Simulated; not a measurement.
# Counting the atoms in a cell of Ba₂CaCu₂HgO₆

Ba₂CaCu₂HgO₆, tetragonal, space group P4/mmm (No. 123); a = 3.834 Å and c = 12.723 Å. Cell and atoms were relaxed with PBEsol.

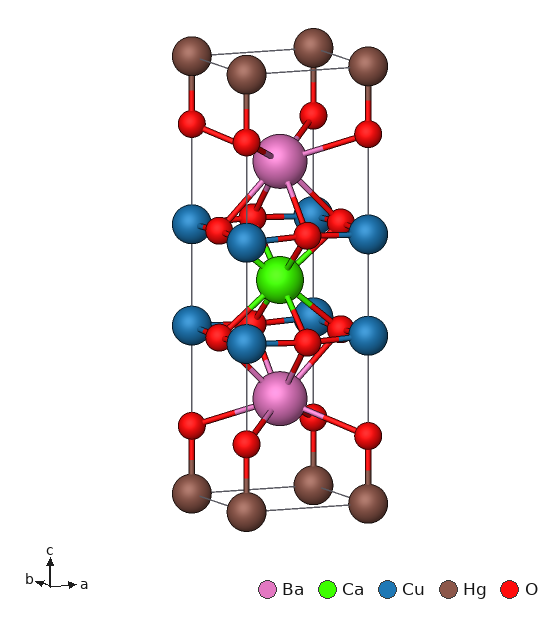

The picture shows more atoms than one cell owns: a corner is shared by eight cells, an edge by four and a face by two. That gives:

| element | place | drawn | share of each | atoms |
| --- | --- | --- | --- | --- |
| Ba | inside | 2 | 1 | 2 |
| Ca | inside | 1 | 1 | 1 |
| Cu | on an edge | 8 | 1/4 | 2 |
| Hg | at a corner | 8 | 1/8 | 1 |
| O | on an edge | 8 | 1/4 | 2 |
| O | on a face | 8 | 1/2 | 4 |

So the cell holds 2 Ba, 1 Ca, 2 Cu, 1 Hg and 6 O, which is one formula unit of Ba₂CaCu₂HgO₆.

Its volume is 187.05 Å³ and the atoms in it weigh 738.41 u, so the density is 738.41 × 1.6605 / 187.05 = 6.56 g/cm³.

Measured cost: 2.3 min on 8 threads of Arm Neoverse V1, shared host (cell relaxation, PBEsol, Ba2CaCu2HgO6, 12 atoms, k-mesh 12×12×4, cutoff 420 eV).
